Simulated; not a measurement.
# ε₂ of BiTeI: PBEsol, LDA and r²SCAN compared

BiTeI (space group P3m1, No. 156); a = 4.262 Å and c = 6.584 Å. The same cell was run with PBEsol, LDA and r²SCAN on 9 × 9 × 5 k-points with the bands interpolated in between, from independent transitions between the bands. The plot shows ε₂ for a field across the optic axis.

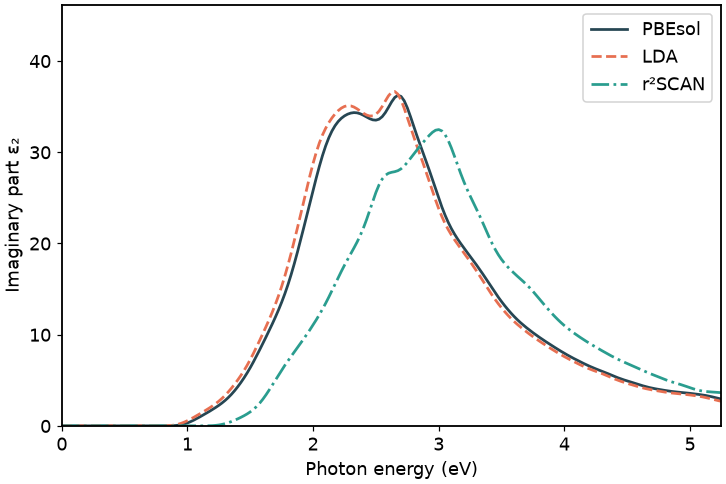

| functional | smallest vertical gap (eV) | ε∞, field across the optic axis |
| --- | --- | --- |
| PBEsol | 0.99 | 18.17 |
| LDA | 0.95 | 18.62 |
| r²SCAN | 1.28 | 14.89 |

r²SCAN opens the widest vertical gap, 1.28 eV, 0.33 eV more than LDA, and has the lowest ε∞. Local fields are left out. These functionals as a rule give too small a gap, while the missing spin–orbit coupling, sizeable for Bi, I and Te, as a rule widens it.

Unless a measurement is named, the values are calculated.

Wall times of the underlying runs (SCF, optical response and bands, BiTeI, 3 atoms, k-mesh 6×6×4, dense mesh 9×9×5), all on 4 threads of Intel Xeon Platinum 8488C (Sapphire Rapids), shared host:

| level | cutoff | wall time |
| --- | --- | --- |
| PBEsol | 420 eV | 55 s |
| LDA | 420 eV | 51 s |
| r2SCAN | 500 eV | 70 s |
